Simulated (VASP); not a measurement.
# FeNi₃: density of states, spin by spin

Awaruite (FeNi₃), cubic, space group Pm3̄m (No. 221), with a = 3.483 Å. An AM05 calculation by VASP (10 × 10 × 10 k-points). The cell was relaxed with AM05. Zero is the Fermi level. The minority spin is drawn to the left.

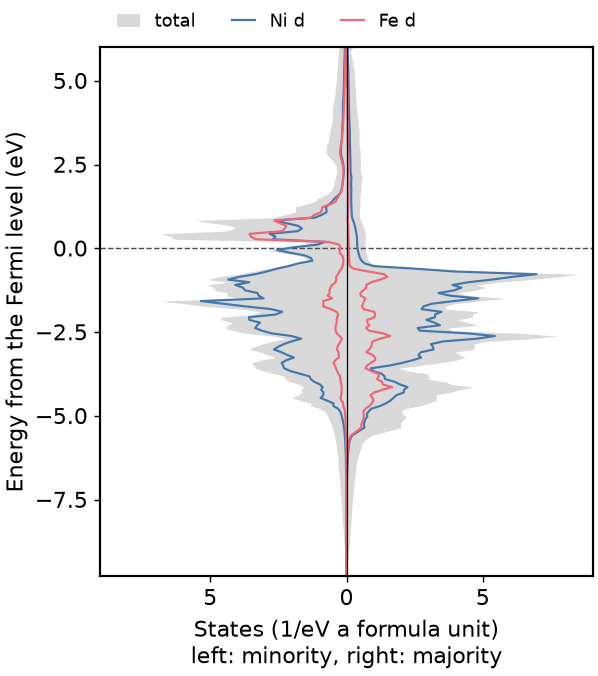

The two spins differ by 4.61 electrons a formula unit: a spin moment of 4.61 μB. Centres of the Ni d states: −2.1 eV for the majority spin and −1.4 eV for the minority spin, so exchange splits them by 0.7 eV. AM05 tends to exaggerate the moments of weak itinerant magnets. Of the few simple magnetic orders tried, parallel moments have the lowest energy. The curves by orbital count only what lies inside spheres round the atoms.

Measured cost: 14 s on 8 MPI ranks of AMD EPYC 9R45 (Zen 5), shared host (VASP, SCF and DOS, AM05, spin-polarised, FeNi3, 4 atoms, k-mesh 10×10×10, cutoff 400 eV).
